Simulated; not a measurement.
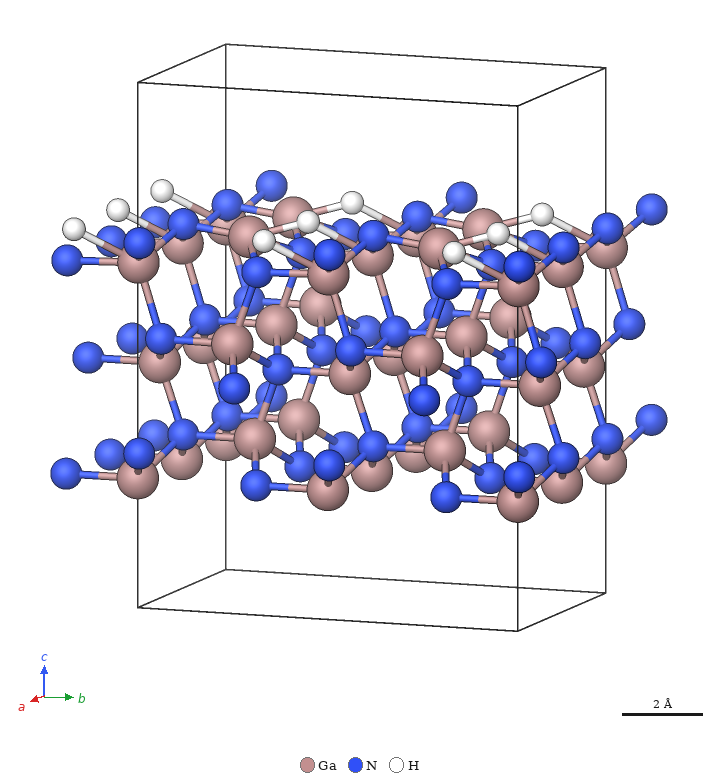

Figure 1. The input geometry (ball-and-stick view of the 2 × 2 repeat of the cell, with the vacuum cut short, seen slightly off an axis; bonded neighbours outside the cell are drawn too). An atom can appear more than once, as a periodic image.

## Ga6HN6: geometry relaxation (part 1 of 4)

Ga6HN6 (slab, 13 atoms in the cell), computed with DFT LDA, scalar-relativistic, plane waves, PAW, spin-polarised.

The structure derives from an entry of the Crystallography Open Database. The input holds or restrains some coordinates. Forces given for the steps count only the free coordinates.

### Input file
```yaml
crystal:
  lattice:
    - [3.1518084796, 0.0, 0.0]
    - [0.0, 5.1384146542, 0.0]
    - [0.0, 0.0, 25.3689411595]
  atoms:
    - { symbol: Ga, position: [0.0, 0.0007033889, 0.3350553713] }
    - { symbol: "N", position: [0.0, 0.6242966111, 0.3350553713] }
    - { symbol: Ga, position: [0.5, 0.5007033889, 0.3709200427] }
    - { symbol: "N", position: [0.5, 0.1242966111, 0.3709200427] }
    - { symbol: Ga, position: [0.5, 0.0007033889, 0.4426493853] }
    - { symbol: "N", position: [0.5, 0.6242966111, 0.4426493853] }
    - { symbol: Ga, position: [0.0, 0.4983418316, 0.476354344] }
    - { symbol: "N", position: [0.0, 0.1234203549, 0.4772880425] }
    - { symbol: Ga, position: [0.0, 0.004238171, 0.5530117202] }
    - { symbol: "N", position: [0.0, 0.6298729018, 0.5506603759] }
    - { symbol: Ga, position: [0.5, 0.4718826097, 0.5748996638] }
    - { symbol: "N", position: [0.5, 0.1254097116, 0.5836370252] }
    - { symbol: H, position: [0.3333333333, 0.7423884077, 0.5899439499], spin: 1.0 }
basis:
  ecutwfc: 420
kpoints:
  mp_grid: { grid: [8, 5, 1] }
hamiltonian:
  xc: lda
scf:
  occupations: { method: gaussian, width: 0.05 }
output:
  forces: true
  eigenvalues: true
  populations: true
  write_density: true
  write_potential: true
  elf: true
  volumetric_format: npy
magnetization:
  spin_polarized: true
relax:
  adjacent_minimum: "off"
  f_tol: 0.03
  max_steps: 70
  constraints: [{ sites: [0, 1, 2, 3, 4, 5] }]
efield:
  axis: 3
  dipole_correction: true
```

Hardware: 2 threads of Intel Xeon (Granite Rapids), 16 GiB of memory available, shared host.

Command:
```bash
dft run input.yaml --threads 2 --pin off --max-ram 5120MiB --backend cpu --events-out ev --progress --plain --runs-dir out
```

### The program's output
```
Engine: dft, x86_64-unknown-linux-gnu
Pseudopotentials: kind: paw
Pseudopotential: Ga, paw, valence charge 13, recommended cutoff 420 eV (normal), Ga.paw
Pseudopotential: N, paw, valence charge 5, recommended cutoff 420 eV (normal), N.paw
Pseudopotential: H, paw, valence charge 1, recommended cutoff 420 eV (normal), H.paw
Functional definition: SPW92
  exchange = slater_x
  correlation = pw_c
Crystal: 13 atoms, lattice volume = 410.858 Å³
Basis set: ecut = 420 eV, 8035 PW (Γ)
Bands: 68, of which v1, the nominal top of the filled ones, is band 55 counted from 1 (54 counted from 0)
Symmetry: 1 space group operations
k-points: 21 of 40 (time reversal used)
Non-local potential: Ga, projectors of the file, l = 0: 2, l = 1: 2, l = 2: 3, l = 3: 1
Non-local potential: N, projectors of the file, l = 0: 2, l = 1: 2, l = 2: 1
Non-local potential: H, projectors of the file, l = 0: 2, l = 1: 1
PAW form: soft (Blöchl's): semilocal exchange-correlation on the pseudo side does not see the compensation charge
PAW frozen core: Ga, regenerated for the run's functional, and the local potential with it (the file was generated under x = pbe(κ = 0.804, μ = 0.2195149727645171), c = pbe(β = 0.06672455060314922))
PAW frozen core: N, regenerated for the run's functional, and the local potential with it (the file was generated under x = pbe(κ = 0.804, μ = 0.2195149727645171), c = pbe(β = 0.06672455060314922))
PAW one-centre angular grid: Ga, 590 points (default); XC on 64 Gauss nodes
PAW one-centre angular grid: N, 110 points (default); XC on 64 Gauss nodes
PAW one-centre angular grid: H, 110 points (default); XC on 64 Gauss nodes
Initial density: superposition of atomic densities (neutral atoms: chi_scale 0, normalization atom)
Starting moments: Σ|m| = 1 μB on 1 of 13 sites
Initial wavefunctions: pseudopotential atomic-orbital guess
Functional: x = slater, c = lda
SCF iter   1: F=—  HF=-24513.483690 eV  |F-HF|=—  |Δ(HF+E_count)|=         —  Δρ=4.77e-2 (↑4.77e-2 ↓4.50e-2)  dr2=4.46e1  dr2_m=1.23e-1  M=0.962 μB ∫|m|=0.965 μB  β_m=0.30  ethr=3.10e-3  p=0.000 e·Å  D=1.50e-6 V/Å  ΔV_dip=-0.00 eV  dr2_dipole=5.32e-2  V_vac-E_F(+/−)=8.24/8.24 eV  ⟨swp⟩=6.9  Hψ=12131  notcnv=0  defer=94
efield: sawtooth ramp at fractional position 0.9125 (placed from the atoms, in the widest stretch of the axis that holds none; the zero of the levels goes with the place), width 0.1000; the density the first Hamiltonian is built on has a dipole p = 0.000 e·Å; the dipole correction subtracts the counter field D = 1.50e-6 V/Å, which shifts the + side's vacuum level by -0.00 eV against the − side's; the planar-averaged density in the ramp window peaks in size at 9.7e-6 e/Å³
preconditioner: auto → Resta (q_TF=auto, 2.187 Å⁻¹)  ε∞=2.4  [insulator: Δε(μ)=0.350 eV  Ē_g=15.901 eV  σ=0.050 eV  W_gap=0.72  n_scr=60 (ndim 8)  ℏωp=19.1 eV  f_vac=0.618  D(μ)=0.99/eV (n_scr^D=4)  ε∞_Penn≈2.4  vacuum switching on, ρ_ref=1.8e-2 e/Å³]
spin=Collinear: Resta preconditioning applied to the charge; magnetization (m = ρ↑ − ρ↓) channel mixes plain (no charge-response kernel on spin).
SCF iter   2: F=—  HF=-24502.381197 eV  |F-HF|=—  |Δ(HF+E_count)|=    1.11e1  Δρ=1.79e-2 (↑1.79e-2 ↓1.70e-2)  dr2=5.53e0  dr2_m=8.99e-2  M=0.950 μB ∫|m|=0.953 μB  β_m=0.30  ethr=3.10e-3  p=-0.071 e·Å  D=-3.13e-2 V/Å  ΔV_dip=0.79 eV  dr2_dipole=6.22e-4  V_vac-E_F(+/−)=6.76/5.97 eV  ⟨swp⟩=3.4  Hψ=6386  notcnv=0  defer=303  κ⁻¹=1.0e0(r=1)
SCF iter   3: F=—  HF=-24501.064033 eV  |F-HF|=—  |Δ(HF+E_count)|=    1.32e0  Δρ=1.10e-2 (↑9.68e-3 ↓1.10e-2)  dr2=7.70e-1  dr2_m=6.35e-2  M=0.933 μB ∫|m|=0.937 μB  β_m=0.30  ethr=3.10e-3  p=-0.084 e·Å  D=-3.71e-2 V/Å  ΔV_dip=0.94 eV  dr2_dipole=1.35e-2  V_vac-E_F(+/−)=5.72/4.78 eV  ⟨swp⟩=2.8  Hψ=4342  notcnv=0  defer=294  κ⁻¹=1.3e-2(r=2)
SCF iter   4: F=—  HF=-24500.920960 eV  |F-HF|=—  |Δ(HF+E_count)|=   1.43e-1  Δρ=5.46e-3 (↑4.80e-3 ↓5.46e-3)  dr2=1.90e-1  dr2_m=4.19e-2  M=0.932 μB ∫|m|=0.936 μB  β_m=0.30  ethr=7.06e-4  p=-0.021 e·Å  D=-9.05e-3 V/Å  ΔV_dip=0.23 eV  dr2_dipole=8.62e-3  V_vac-E_F(+/−)=5.26/5.03 eV  ⟨swp⟩=3.9  Hψ=4015  notcnv=0  defer=294  κ⁻¹=6.7e-3(r=3)
SCF iter   5: F=—  HF=-24500.907122 eV  |F-HF|=—  |Δ(HF+E_count)|=   1.38e-2  Δρ=3.22e-3 (↑2.84e-3 ↓3.22e-3)  dr2=2.32e-2  dr2_m=2.64e-2  M=0.894 μB ∫|m|=0.899 μB  β_m=0.30  ethr=1.74e-4  p=-0.033 e·Å  D=-1.44e-2 V/Å  ΔV_dip=0.37 eV  dr2_dipole=6.97e-4  V_vac-E_F(+/−)=5.07/4.70 eV  ⟨swp⟩=2.6  Hψ=4634  notcnv=0  defer=309  κ⁻¹=1.5e-3(r=4)
SCF iter   6: F=—  HF=-24500.919357 eV  |F-HF|=—  |Δ(HF+E_count)|=   1.22e-2  Δρ=2.19e-3 (↑2.19e-3 ↓2.08e-3)  dr2=3.10e-3  dr2_m=1.63e-2  M=0.872 μB ∫|m|=0.878 μB  β_m=0.30  ethr=2.12e-5  p=-0.037 e·Å  D=-1.65e-2 V/Å  ΔV_dip=0.42 eV  dr2_dipole=3.43e-5  V_vac-E_F(+/−)=5.01/4.59 eV  ⟨swp⟩=2.1  Hψ=4758  notcnv=0  defer=309  κ⁻¹=6.2e-5(r=5)
SCF iter   7: F=—  HF=-24500.928187 eV  |F-HF|=—  |Δ(HF+E_count)|=   8.83e-3  Δρ=1.67e-3 (↑1.67e-3 ↓1.63e-3)  dr2=8.70e-4  dr2_m=1.00e-2  M=0.855 μB ∫|m|=0.863 μB  β_m=0.30  ethr=2.85e-6  p=-0.040 e·Å  D=-1.75e-2 V/Å  ΔV_dip=0.44 eV  dr2_dipole=1.66e-6  V_vac-E_F(+/−)=5.00/4.56 eV  ⟨swp⟩=2.0  Hψ=4967  notcnv=0  defer=309  κ⁻¹=1.2e-5(r=6)
SCF iter   8: F=—  HF=-24500.933711 eV  |F-HF|=—  |Δ(HF+E_count)|=   5.52e-3  Δρ=1.28e-3 (↑1.27e-3 ↓1.28e-3)  dr2=1.24e-4  dr2_m=6.07e-3  M=0.844 μB ∫|m|=0.852 μB  β_m=1.20  ethr=7.98e-7  p=-0.041 e·Å  D=-1.80e-2 V/Å  ΔV_dip=0.46 eV  dr2_dipole=3.84e-6  V_vac-E_F(+/−)=5.00/4.54 eV  ⟨swp⟩=2.8  Hψ=5052  notcnv=0  defer=309
Mixer restart at iter 8: flushing history
spin-set hold released at iteration 8 (site moments contracting): the magnetisation degrees of freedom join the quasi-Newton model from the next iteration; the mixer history was flushed
SCF iter   9: F=—  HF=-24500.941804 eV  |F-HF|=—  |Δ(HF+E_count)|=   8.09e-3  Δρ=3.11e-4 (↑3.06e-4 ↓3.11e-4)  dr2=5.82e-4  dr2_m=2.48e-4  M=0.809 μB ∫|m|=0.821 μB  β_m=1.20  ethr=1.14e-7  p=-0.040 e·Å  D=-1.78e-2 V/Å  ΔV_dip=0.45 eV  dr2_dipole=1.11e-5  V_vac-E_F(+/−)=4.99/4.54 eV  ⟨swp⟩=4.0  Hψ=7917  notcnv=0  defer=309  κ⁻¹=1.0e0(r=1)
density mixer auto → broyden: gapped, with many states about μ (density of states about μ 0.33 of a free-electron gas's, 60 screened modes)
SCF iter  10: F=—  HF=-24500.942367 eV  |F-HF|=—  |Δ(HF+E_count)|=   5.63e-4  Δρ=1.87e-4 (↑1.87e-4 ↓1.75e-4)  dr2=2.45e-4  dr2_m=5.51e-5  M=0.789 μB ∫|m|=0.801 μB  β_m=1.20  ethr=1.14e-7  p=-0.040 e·Å  D=-1.74e-2 V/Å  ΔV_dip=0.44 eV  dr2_dipole=3.05e-7  V_vac-E_F(+/−)=5.00/4.55 eV  ⟨swp⟩=3.0  Hψ=5473  notcnv=0  defer=309  κ⁻¹=3.9e-2(r=2)
SCF iter  11: F=—  HF=-24500.942754 eV  |F-HF|=—  |Δ(HF+E_count)|=   3.87e-4  Δρ=1.03e-4 (↑1.03e-4 ↓9.23e-5)  dr2=7.37e-5  dr2_m=9.72e-6  M=0.767 μB ∫|m|=0.778 μB  β_m=1.20  ethr=1.14e-7  p=-0.039 e·Å  D=-1.74e-2 V/Å  ΔV_dip=0.44 eV  dr2_dipole=3.59e-6  V_vac-E_F(+/−)=5.00/4.56 eV  ⟨swp⟩=2.5  Hψ=4900  notcnv=0  defer=309  κ⁻¹=8.5e-3(r=3)
SCF iter  12: F=—  HF=-24500.942868 eV  |F-HF|=—  |Δ(HF+E_count)|=   1.13e-4  Δρ=4.78e-5 (↑4.77e-5 ↓4.78e-5)  dr2=1.91e-5  dr2_m=5.82e-7  M=0.755 μB ∫|m|=0.766 μB  β_m=1.20  ethr=2.06e-8  p=-0.039 e·Å  D=-1.71e-2 V/Å  ΔV_dip=0.43 eV  dr2_dipole=8.10e-8  V_vac-E_F(+/−)=5.00/4.57 eV  ⟨swp⟩=26.8  Hψ=37671  notcnv=0  κ⁻¹=3.0e-3(r=4)
iter 13 did not close the SCF: its close was put off for the exchange–correlation potential of the local minority spin (scf_convergence_deferred on its scf_iter line)
SCF iter  13: F=-24500.942907 eV  HF=-24500.942900 eV  |F-HF|=6.73e-6  |Δ(HF+E_count)|=   3.30e-5  Δρ=1.56e-5 (↑1.56e-5 ↓1.53e-5)  dr2=2.66e-6  dr2_m=3.62e-8  M=0.748 μB ∫|m|=0.759 μB  β_m=1.20  ethr=1.75e-8  p=-0.039 e·Å  D=-1.70e-2 V/Å  ΔV_dip=0.43 eV  dr2_dipole=6.45e-8  V_vac-E_F(+/−)=5.00/4.57 eV  ⟨swp⟩=15.6  Hψ=31436  notcnv=0  κ⁻¹=6.5e-4(r=5)
SCF iter  14: F=-24500.942908 eV  HF=-24500.942906 eV  |F-HF|=2.44e-6  |Δ(HF+E_count)|=   5.21e-6  Δρ=6.68e-6 (↑6.55e-6 ↓6.68e-6)  dr2=5.30e-7  dr2_m=2.87e-9  M=0.746 μB ∫|m|=0.757 μB  ethr=2.44e-9  p=-0.039 e·Å  D=-1.70e-2 V/Å  ΔV_dip=0.43 eV  dr2_dipole=2.24e-9  V_vac-E_F(+/−)=5.00/4.57 eV  ⟨swp⟩=11.7  Hψ=24645  notcnv=0
SCF 1 converged in 14 iterations: F = -24500.942908 eV  dr2 = 5.30e-7
  greatest PAW one-centre occupation: 0.996 electrons in one spin orbital (limit 2), on the Ga atom at site 10 (counted from 0), in its partial waves of l = 2
relax step   1: F+E_penalty+E_count = -24500.94290814 eV  Δ(F+E_penalty+E_count) = +0.000e0 eV  max|allowed force component| = 2.114e0 eV/Å  Δτ_max = 0.0000 Å  (14 SCF iters, dr2 threshold 2.25e-5 eV, accepted)
Initial density: handed on by an earlier stage of this run
Starting moments: Σ|m| = 1 μB on 1 of 13 sites; this step starts from the density that it was given
Initial wavefunctions: those handed on with the density
iter 1 solved again at ethr=4.42e-5 eV; its pass at ethr=3.10e-3 eV (dr2=4.82e-2 eV) is discarded
SCF iter   1: F=—  HF=-24501.449100 eV  |F-HF|=—  |Δ(HF+E_count)|=         —  Δρ=4.28e-3 (↑2.73e-3 ↓4.28e-3)  dr2=4.97e-2  dr2_m=3.03e-2  M=0.775 μB ∫|m|=0.794 μB  β_m=1.20  ethr=4.42e-5  p=-0.039 e·Å  D=-1.70e-2 V/Å  ΔV_dip=0.43 eV  dr2_dipole=4.58e-4  V_vac-E_F(+/−)=5.36/4.92 eV  ⟨swp⟩=2.0  Hψ=11254  notcnv=0  defer=307
efield: sawtooth ramp at fractional position 0.9125 (handed on by an earlier solve), width 0.1000; the density the first Hamiltonian is built on has a dipole p = -0.039 e·Å; the dipole correction subtracts the counter field D = -1.70e-2 V/Å, which shifts the + side's vacuum level by +0.43 eV against the − side's; the planar-averaged density in the ramp window peaks in size at 7.6e-6 e/Å³
preconditioner: auto → LDOS  [metal: Δε(μ)=0.006 eV  Ē_g=15.972 eV  σ=0.050 eV  W_gap=0.06  n_scr=60 (ndim 8)  ℏωp=19.1 eV  f_vac=0.629  D(μ)=2.33/eV (n_scr^D=8)]
spin=Collinear: LDOS preconditioning applied to the charge; magnetization (m = ρ↑ − ρ↓) channel mixes plain (no charge-response kernel on spin).
SCF iter   2: F=—  HF=-24501.492379 eV  |F-HF|=—  |Δ(HF+E_count)|=   4.33e-2  Δρ=1.89e-3 (↑1.75e-3 ↓1.89e-3)  dr2=3.48e-2  dr2_m=1.83e-3  M=0.688 μB ∫|m|=0.703 μB  β_m=0.32  ethr=4.42e-5  p=-0.041 e·Å  D=-1.79e-2 V/Å  ΔV_dip=0.45 eV  dr2_dipole=1.62e-4  V_vac-E_F(+/−)=5.32/4.87 eV  ⟨swp⟩=2.5  Hψ=5126  notcnv=0  defer=307
density mixer auto → msr1: a metal under ldos (density of states about μ 0.33 of a free-electron gas's, 60 screened modes)
SCF iter   3: F=—  HF=-24501.489886 eV  |F-HF|=—  |Δ(HF+E_count)|=   2.49e-3  Δρ=1.47e-3 (↑1.31e-3 ↓1.47e-3)  dr2=2.32e-2  dr2_m=1.26e-3  M=0.675 μB ∫|m|=0.691 μB  β_m=0.66  ethr=3.19e-5  p=-0.040 e·Å  D=-1.74e-2 V/Å  ΔV_dip=0.44 eV  dr2_dipole=1.30e-4  V_vac-E_F(+/−)=5.29/4.85 eV  ⟨swp⟩=1.0  Hψ=2589  notcnv=0  defer=308
SCF iter   4: F=—  HF=-24501.486934 eV  |F-HF|=—  |Δ(HF+E_count)|=   2.95e-3  Δρ=5.86e-4 (↑4.52e-4 ↓5.86e-4)  dr2=5.17e-3  dr2_m=1.28e-4  M=0.655 μB ∫|m|=0.668 μB  β_m=0.83  ethr=2.13e-5  p=-0.038 e·Å  D=-1.66e-2 V/Å  ΔV_dip=0.42 eV  dr2_dipole=6.42e-5  V_vac-E_F(+/−)=5.21/4.79 eV  ⟨swp⟩=2.0  Hψ=3499  notcnv=0  defer=316
SCF iter   5: F=—  HF=-24501.487427 eV  |F-HF|=—  |Δ(HF+E_count)|=   4.93e-4  Δρ=4.87e-4 (↑4.87e-4 ↓4.86e-4)  dr2=5.59e-3  dr2_m=2.81e-6  M=0.652 μB ∫|m|=0.664 μB  β_m=0.63  ethr=4.75e-6  p=-0.034 e·Å  D=-1.51e-2 V/Å  ΔV_dip=0.38 eV  dr2_dipole=1.36e-4  V_vac-E_F(+/−)=5.19/4.81 eV  ⟨swp⟩=2.0  Hψ=4030  notcnv=0  defer=318
SCF iter   6: F=—  HF=-24501.486512 eV  |F-HF|=—  |Δ(HF+E_count)|=   9.15e-4  Δρ=2.14e-4 (↑2.14e-4 ↓1.77e-4)  dr2=7.62e-4  dr2_m=1.04e-5  M=0.652 μB ∫|m|=0.664 μB  β_m=0.63  ethr=4.75e-6  p=-0.037 e·Å  D=-1.64e-2 V/Å  ΔV_dip=0.42 eV  dr2_dipole=2.37e-5  V_vac-E_F(+/−)=5.19/4.77 eV  ⟨swp⟩=2.0  Hψ=3745  notcnv=0  defer=318
SCF iter   7: F=—  HF=-24501.486473 eV  |F-HF|=—  |Δ(HF+E_count)|=   3.95e-5  Δρ=1.08e-4 (↑1.08e-4 ↓8.47e-5)  dr2=1.91e-4  dr2_m=5.47e-6  M=0.653 μB ∫|m|=0.665 μB  β_m=0.61  ethr=6.99e-7  p=-0.038 e·Å  D=-1.67e-2 V/Å  ΔV_dip=0.42 eV  dr2_dipole=4.28e-6  V_vac-E_F(+/−)=5.20/4.77 eV  ⟨swp⟩=2.0  Hψ=3930  notcnv=0  defer=318
iter 8 did not close the SCF: its close was put off for a magnetic moment that had not settled (scf_convergence_deferred on its scf_iter line)
SCF iter   8: F=-24501.486429 eV  HF=-24501.486464 eV  |F-HF|=3.50e-5  |Δ(HF+E_count)|=   9.10e-6  Δρ=6.27e-5 (↑6.27e-5 ↓5.61e-5)  dr2=7.02e-5  dr2_m=1.31e-6  M=0.654 μB ∫|m|=0.666 μB  β_m=0.56  ethr=9.17e-8  p=-0.038 e·Å  D=-1.66e-2 V/Å  ΔV_dip=0.42 eV  dr2_dipole=6.42e-6  V_vac-E_F(+/−)=5.20/4.78 eV  ⟨swp⟩=21.1  Hψ=32922  notcnv=0
SCF iter   9: F=-24501.486473 eV  HF=-24501.486464 eV  |F-HF|=9.25e-6  |Δ(HF+E_count)|=   1.77e-7  Δρ=2.66e-5 (↑2.66e-5 ↓2.46e-5)  dr2=1.00e-5  dr2_m=8.31e-8  M=0.655 μB ∫|m|=0.667 μB  ethr=6.44e-8  p=-0.039 e·Å  D=-1.70e-2 V/Å  ΔV_dip=0.43 eV  dr2_dipole=2.14e-8  V_vac-E_F(+/−)=5.20/4.77 eV  ⟨swp⟩=16.1  Hψ=29166  notcnv=0
SCF 2 converged in 9 iterations: F = -24501.486473 eV  dr2 = 1.00e-5
  greatest PAW one-centre occupation: 0.996 electrons in one spin orbital (limit 2), on the Ga atom at site 0 (counted from 0), in its partial waves of l = 2
relax step   2: F+E_penalty+E_count = -24501.48647298 eV  Δ(F+E_penalty+E_count) = -5.436e-1 eV  max|allowed force component| = 1.712e0 eV/Å  Δτ_max = 0.1947 Å  (9 SCF iters, dr2 threshold 1.00e-4 eV, accepted)
[... from here on the SCF iterations and repeated set-up lines of each step are left out, up to the last step ...]
SCF 3 converged in 13 iterations: F = -24501.943087 eV  dr2 = 8.84e-8
relax step   3: F+E_penalty+E_count = -24501.94308694 eV  Δ(F+E_penalty+E_count) = -4.566e-1 eV  max|allowed force component| = 1.269e0 eV/Å  Δτ_max = 0.1938 Å  (13 SCF iters, dr2 threshold 1.00e-4 eV, accepted)
SCF 4 converged in 14 iterations: F = -24502.267258 eV  dr2 = 2.11e-8
relax step   4: F+E_penalty+E_count = -24502.26725794 eV  Δ(F+E_penalty+E_count) = -3.242e-1 eV  max|allowed force component| = 8.494e-1 eV/Å  Δτ_max = 0.1917 Å  (14 SCF iters, dr2 threshold 1.00e-4 eV, accepted)
SCF 5 converged in 13 iterations: F = -24502.471832 eV  dr2 = 3.05e-7
relax step   5: F+E_penalty+E_count = -24502.47183195 eV  Δ(F+E_penalty+E_count) = -2.046e-1 eV  max|allowed force component| = 4.571e-1 eV/Å  Δτ_max = 0.1950 Å  (13 SCF iters, dr2 threshold 1.00e-4 eV, accepted)
SCF 6 converged in 11 iterations: F = -24502.598545 eV  dr2 = 2.63e-8
relax step   6: F+E_penalty+E_count = -24502.59854514 eV  Δ(F+E_penalty+E_count) = -1.267e-1 eV  max|allowed force component| = 4.047e-1 eV/Å  Δτ_max = 0.2000 Å  (11 SCF iters, dr2 threshold 6.05e-5 eV, accepted)
SCF 7 converged in 10 iterations: F = -24502.692279 eV  dr2 = 6.21e-7
relax step   7: F+E_penalty+E_count = -24502.69227892 eV  Δ(F+E_penalty+E_count) = -9.373e-2 eV  max|allowed force component| = 3.061e-1 eV/Å  Δτ_max = 0.2000 Å  (10 SCF iters, dr2 threshold 4.74e-5 eV, accepted)
SCF 8 converged in 12 iterations: F = -24502.754916 eV  dr2 = 4.36e-7
relax step   8: F+E_penalty+E_count = -24502.75491622 eV  Δ(F+E_penalty+E_count) = -6.264e-2 eV  max|allowed force component| = 1.905e-1 eV/Å  Δτ_max = 0.1966 Å  (12 SCF iters, dr2 threshold 5.36e-5 eV, accepted)
SCF 9 converged in 14 iterations: F = -24502.813870 eV  dr2 = 1.85e-6
relax step   9: F+E_penalty+E_count = -24502.81387037 eV  Δ(F+E_penalty+E_count) = -5.895e-2 eV  max|allowed force component| = 3.243e-1 eV/Å  Δτ_max = 0.2000 Å  (14 SCF iters, dr2 threshold 1.41e-5 eV, accepted)
SCF 10 converged in 9 iterations: F = -24502.850952 eV  dr2 = 4.35e-7
```

Cost: the LDA relaxation behind this (13 atoms in its input) needed 14 min of wall time on 2 threads of Intel Xeon 6975P-C (Granite Rapids). The machine was shared with other jobs. The program was a development build.
